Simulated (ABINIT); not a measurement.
# A GW chain in ABINIT: AlAs (F-43m), part 3 of 3

How does a plane-wave GW calculation on AlAs (F-43m) run from the first input to the gap?

ABINIT 10.8.3; PBE and many-body steps on it, plane waves. Known limits of the many-body steps: not at the basis limit; no spin-orbit coupling; coarse k mesh.

So far. Step 4 (Empty states on the mesh, 4×4×4 mesh, 94 bands): On this mesh the gap is 1.436 eV. Step 5 (Screening, 4×4×4 mesh, 86 bands, screening to 136.1 eV): Local fields lower ε∞ by 11 %. On a Γ-centred mesh this coarse the value itself is usually too large, while a short band sum pulls it down.

**6. Self-energy, 4×4×4 mesh, 86 bands, screening to 136.1 eV**

The self-energy is evaluated for the states that the input lists, and the levels follow from it, in one-shot runs by the linearised quasiparticle equation.

This step: G0W0 on PBE, plane waves, norm-conserving pseudopotentials.

Contents of run.abi:

```
acell 3*1.0 Angstrom
rprim 
  0.000000000000 2.830400000000 2.830400000000
  2.830400000000 0.000000000000 2.830400000000
  2.830400000000 2.830400000000 -0.000000000000
ntypat 2
znucl 13 33
natom 2
typat 1 2
xred 
  0.000000000000 0.000000000000 0.000000000000
  0.250000000000 0.250000000000 0.250000000000
pp_dirpath "pseudos"
pseudos "Al.upf, As.upf"
ecut 44
ngkpt 4 4 4
nshiftk 1
shiftk 0 0 0
kptopt 1
chksymbreak 0
istwfk *1
occopt 1
irdwfk 1
optdriver 4
nband 86
gwcalctyp 0
ecutsigx 44
symsigma 1
nkptgw 2
kptgw 
  0.0000000000 0.0000000000 0.0000000000
  0.5000000000 0.5000000000 0.0000000000
bdgw 
  11 17
  12 15
ecuteps 5
irdscr 1
ppmodel 1
indata_prefix "in"
outdata_prefix "out"
tmpdata_prefix "tmp"
```

Launch:

```console
> OMP_NUM_THREADS=1 mpirun -n 4 abinit run.abi > log
```

Numbers of over 12 decimals in the logs are rounded to 6 here.

The log of the run:

```text
.Version 10.8.3 of ABINIT. v10.8.2 released Aug 2026.

 Symmetries : space group F-4 3 m (#216); Bravais cF (face-center cubic)
[... echo of the input left out ...]
== DATASET  1 ==================================================================
-   mpi_nproc: 4, omp_nthreads: 1 (-1 if OMP is not activated)

--- !DatasetInfo
iteration_state: {dtset: 1, }
dimensions: {natom: 2, nkpt: 8, mband: 86, nsppol: 1, nspinor: 1, nspden: 1, mpw: 4314, }
cutoff_energies: {ecut:  44.0, pawecutdg:  -1.0, }
electrons: {nelect:   2.60000000E+01, charge:   0.00000000E+00, occopt:   1.00000000E+00, tsmear:   1.00000000E-02, }

 SIGMA: Calculation of the GW corrections

 Based on a program developped by R.W. Godby, V. Olevano, G. Onida, and L. Reining.
 Incorporated in ABINIT by V. Olevano, G.-M. Rignanese, and M. Torrent.
.Using double precision arithmetic ; gwpc =  8

[... cell and pseudopotentials left out ...]
--------------------------------------------------------------------------------

 ==== K-mesh for the wavefunctions ====
 Number of points in the irreducible wedge :     8
[... list of points left out ...]
 Together with 24 symmetry operations and time-reversal symmetry
 yields    64 points in the full Brillouin Zone.

 ==== Q-mesh for screening function ====
 Number of points in the irreducible wedge :     8
[... list of points left out ...]
 Together with 24 symmetry operations and time-reversal symmetry
 yields    64 points in the full Brillouin Zone.

 vcoul_init : cutoff-mode = AUXILIARY_FUNCTION
 q-points for optical limit:   1
     1)      0.000010    0.000020    0.000030
 setmesh: FFT mesh size selected  =    45x   45x   45
          total number of points  =        91125

 Number of electrons calculated from density =   26.0000; Expected =   26.0000
 average of density, n =  0.084958
 r_s =    1.4111
 omega_plasma =   28.1162 [eV]

 === KS Band Gaps ===
  >>>> For spin  1
   Minimum direct gap =   2.0442 [eV], located at k-point      :   0.0000  0.0000  0.0000
   Fundamental gap    =   1.4358 [eV], Top of valence bands at :   0.0000  0.0000  0.0000
                                       Bottom of conduction at :   0.5000  0.5000  0.0000
 SIGMA fundamental parameters:
 PLASMON POLE MODEL  1
 number of plane-waves for SigmaX                 4279
 number of plane-waves for SigmaC and W            169
 number of plane-waves for wavefunctions          4279
 number of bands                                    86
 number of independent spin polarizations            1
 number of spinorial components                      1
 number of k-points in IBZ                           8
 number of q-points in IBZ                           8
 number of symmetry operations                      24
 number of k-points in BZ                           64
 number of q-points in BZ                           64
 number of frequencies for dSigma/dE                 9
 frequency step for dSigma/dE [eV]                0.25
 number of omega for Sigma on real axis              0
 max omega for Sigma on real axis  [eV]           0.00
 zcut for avoiding poles [eV]                     0.10

 EPSILON^-1 parameters (SCR file):
 dimension of the eps^-1 matrix on file            169
 dimension of the eps^-1 matrix used               169
 number of plane-waves for wavefunctions          4279
 number of bands                                    86
 number of q-points in IBZ                           8
 number of frequencies                               2
 number of real frequencies                          1
 number of imag frequencies                          1

 matrix elements of self-energy operator (all in [eV])

 Perturbative Calculation

--- !SelfEnergy_ee
iteration_state: {dtset: 1, }
kpoint     : [   0.000,    0.000,    0.000, ]
spin       : 1
KS_gap     :    2.044
QP_gap     :    2.769
Delta_QP_KS:    0.725
data: !SigmaeeData |
     Band     E0 <VxcDFT>   SigX SigC(E0)      Z dSigC/dE  Sig(E)    E-E0       E
       11   4.434 -13.057 -14.997   1.370   0.786  -0.272 -13.505  -0.448   3.985
       12   4.434 -13.057 -14.997   1.370   0.786  -0.272 -13.505  -0.448   3.985
       13   4.434 -13.057 -14.997   1.370   0.786  -0.272 -13.505  -0.448   3.985
       14   6.478 -11.857  -7.665  -3.845   0.794  -0.259 -11.581   0.276   6.754
       15   8.727  -9.563  -5.073  -4.286   0.787  -0.271  -9.402   0.161   8.888
       16   8.727  -9.563  -5.073  -4.286   0.787  -0.271  -9.402   0.161   8.888
       17   8.727  -9.563  -5.073  -4.286   0.787  -0.271  -9.402   0.161   8.888

--- !SelfEnergy_ee
iteration_state: {dtset: 1, }
kpoint     : [   0.500,    0.500,    0.000, ]
spin       : 1
KS_gap     :    3.609
QP_gap     :    4.260
Delta_QP_KS:    0.650
data: !SigmaeeData |
     Band     E0 <VxcDFT>   SigX SigC(E0)      Z dSigC/dE  Sig(E)    E-E0       E
       12   2.260 -11.610 -14.419   1.940   0.773  -0.293 -12.282  -0.672   1.589
       13   2.260 -11.610 -14.419   1.940   0.773  -0.293 -12.282  -0.672   1.589
       14   5.870  -8.423  -4.736  -3.713   0.803  -0.246  -8.444  -0.021   5.848
       15   6.735  -9.140  -5.244  -3.747   0.800  -0.250  -9.021   0.119   6.853

== END DATASET(S) ==============================================================
================================================================================

 -outvars: echo values of variables after computation  --------
           etotal      0.0000000000E+00
            nband          86
             nkpt           8
          spgroup         216
 [... the other variables as echoed above ...]

 Calculation completed.
```

Elapsed: 5.8 s, on 4 MPI ranks of Arm Neoverse V2, shared host; peak memory 0.59 GiB; 23 s of CPU time.

This step gave:

```
G0W0 gap on the points computed              : 1.863 eV
starting gap on the mesh                     : 1.436 eV
k of the valence top                         : 0, 0, 0
k of the conduction bottom                   : 0.5, 0.5, 0
Z at the valence top                         : 0.786
Z at the conduction bottom                   : 0.803
least direct G0W0 gap on the computed points : 2.769 eV
```

The gap on the mesh goes from 1.44 eV to 1.86 eV, a correction of +0.43 eV.

Limits: finite bands, cutoff and mesh; no spin-orbit coupling; coarse k mesh. v1 is the top filled band, c1 the lowest empty one. Levels before and after the correction, in eV, zero at the valence-band top of each column:

```
           conduction bottom  valence top
Kohn-Sham               1.44         0.00
     G0W0               1.86         0.00
```

```
                       level  energy (eV)
Kohn-Sham            Γ v3-v1        0.000
Kohn-Sham               Γ c1        2.044
Kohn-Sham            Γ c2-c4        4.293
Kohn-Sham  (0.5 0.5 0) v2-v1       -2.173
Kohn-Sham     (0.5 0.5 0) c1        1.436
Kohn-Sham     (0.5 0.5 0) c2        2.301
     G0W0            Γ v3-v1        0.000
     G0W0               Γ c1        2.769
     G0W0            Γ c2-c4        4.903
     G0W0  (0.5 0.5 0) v2-v1       -2.396
     G0W0     (0.5 0.5 0) c1        1.863
     G0W0     (0.5 0.5 0) c2        2.868
```

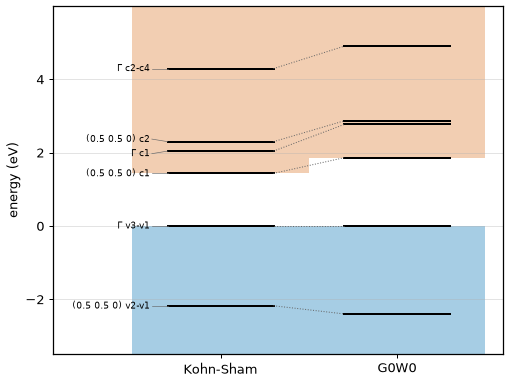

Levels before and after the correction. Shaded: valence and conduction bands.

**7. Where the time went**

Times are wall times on 4 MPI ranks of Arm Neoverse V2, shared host, good to a factor of about two.

```
                          step   time  share  memory (GiB)
                  ground state   11 s   16 %          0.34
bands along the symmetry lines   16 s   23 %          0.33
      empty states on the mesh   18 s   26 %          0.33
                     screening   19 s   27 %          0.82
                   self-energy  5.8 s    8 %          0.59
```

**8. What came out**

| Item | Value |
| --- | --- |
| PBE gap | 1.44 eV, indirect |
| G0W0 gap on the mesh | 1.86 eV |
| GW settings | 4×4×4 mesh, 86 bands, screening to 136.1 eV, Godby-Needs plasmon pole |
| known limits | not at the basis limit; no spin-orbit coupling; coarse k mesh |

In words: G0W0 moves the gap on the mesh from 1.44 eV to 1.86 eV (+0.43 eV), with Z of 0.79 and 0.80 at the edges. Local fields lower the RPA ε∞ on this mesh from 15.95 to 14.21; a Γ-centred mesh this coarse tends to raise both, most where the direct gap is narrow, while a short band sum lowers them. Only 2 of the mesh's irreducible points were corrected, so a valley elsewhere could overtake. Against experiment, by G0W0@PBE: the direct gap of 2.77 eV lies −0.25 eV from the measured 3.018 eV (direct, 300 K, quoted 2023). An exciton line or allowed optical edge lies below the quasiparticle gap by the binding energy; a forbidden edge can push the onset above it. The calculation has static nuclei and no excitons; a measured gap holds zero-point and thermal motion, which mostly lowers it. Bands and cutoff are finite, so the gap is not at the basis limit. The miss can reach some tenths of an eV and take either sign; the mesh is an error of its own. In the G0W0 run levels were corrected at 2 k points alone, so a gap called «on the mesh» is the least over those, and an edge elsewhere would be missed. The 4×4×4 mesh is coarse for this cell, which bears on the long-range parts of exchange and screening. The many-body steps are scalar-relativistic: spin-orbit coupling is not in them.

[Paths, hosts, dates, memory and timing lines, banners, echoed tables and standing remarks are left out of the program output.]

[Logs are printed without paths, hosts, clocks, repeated set-up lines and the standing remarks that a program may print on its own settings, such as how far it seeks lower states.]

[Runs of the session that timed out or met a known fault of the program may be left out.]

[Hosts, paths, dates, database ids (printed as entryN), source tags and the programs' standing remarks are cut or masked in the printed files.]

[G0W0 gaps are taken among the corrected bands and points alone; a level outside them can change the order at an edge.]

[Where the unnamed code stands beside ABINIT at settings called matched, ABINIT's density can come from a denser mesh and the files from another edition; pairs whose starting gaps differed by over 0.03 eV were left out, so agreement reads better than it is.]
